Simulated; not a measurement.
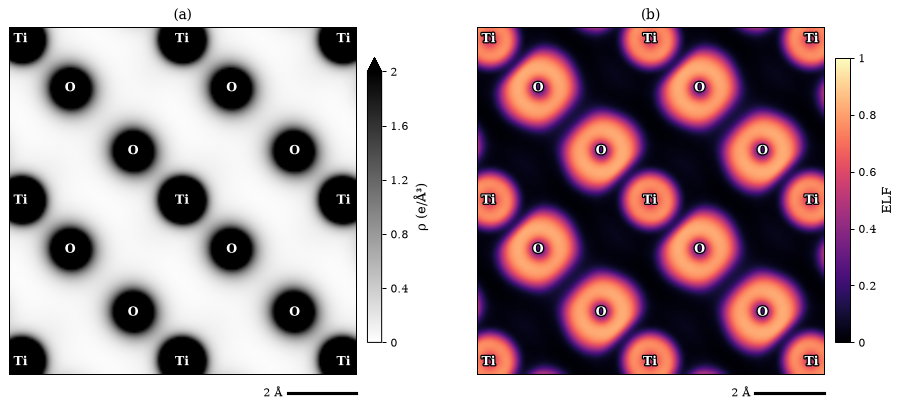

*TiO2. (a) valence pseudo-density; (b) ELF on the (001) plane of the conventional cell.*

Space group P4₂/mnm; a point of a scan over the structure, not its minimum; changed on purpose from its base cell (mode 1 frozen in at +0.000 Å, equal normal strain along x, y and z +0.0167); computed pressure about −10 GPa in this cell; computed without spin polarisation; PAW files of the earlier set (soft_1).

Method: DFT PBE, scalar-relativistic, plane waves, PAW.

In a PAW calculation such maps are meaningful between the atoms, not at the nuclei.

```cif
data_structure
_symmetry_space_group_name_H-M 'P 1'
_symmetry_Int_Tables_number 1
_cell_length_a 4.7209
_cell_length_b 4.7209
_cell_length_c 3.0134
_cell_angle_alpha 90.000
_cell_angle_beta 90.000
_cell_angle_gamma 90.000
_cell_volume 67.16
loop_
_atom_site_label
_atom_site_type_symbol
_atom_site_fract_x
_atom_site_fract_y
_atom_site_fract_z
_atom_site_occupancy
Ti1 Ti 0.00000 0.00000 0.00000 1
Ti2 Ti 0.50000 0.50000 0.50000 1
O1 O 0.30510 0.30510 0.00000 1
O2 O 0.19490 0.80510 0.50000 1
O3 O 0.69490 0.69490 0.00000 1
O4 O 0.80510 0.19490 0.50000 1
```

> Interpret the plot.

The section cuts through Ti and O sites. Ti–O (2.04 Å): ρ at the midpoint is about 0.58 e/Å³; the ELF peaks at about 0.85 in the valence shell of O, 0.6 Å from its nucleus, and is about 0.20 at the midpoint (no shared electron pair shows on this line). Between the atoms the lowest density in this plane is 0.03 e/Å³. The features right at Ti lie inside the PAW spheres, where the map follows smoothed inner orbitals and isn't to be read closely.

Time and hardware: the PBE single point behind this (6 atoms in its input) took 3 s on 4 threads of Arm Neoverse V2, with a peak memory of 0.46 GiB. The command was `dft run input.yaml --threads 4 --pin off --max-ram 8192MiB --backend cpu --events-out ev --progress --plain --runs-dir out`. The host was shared with other jobs. The program was a development build.
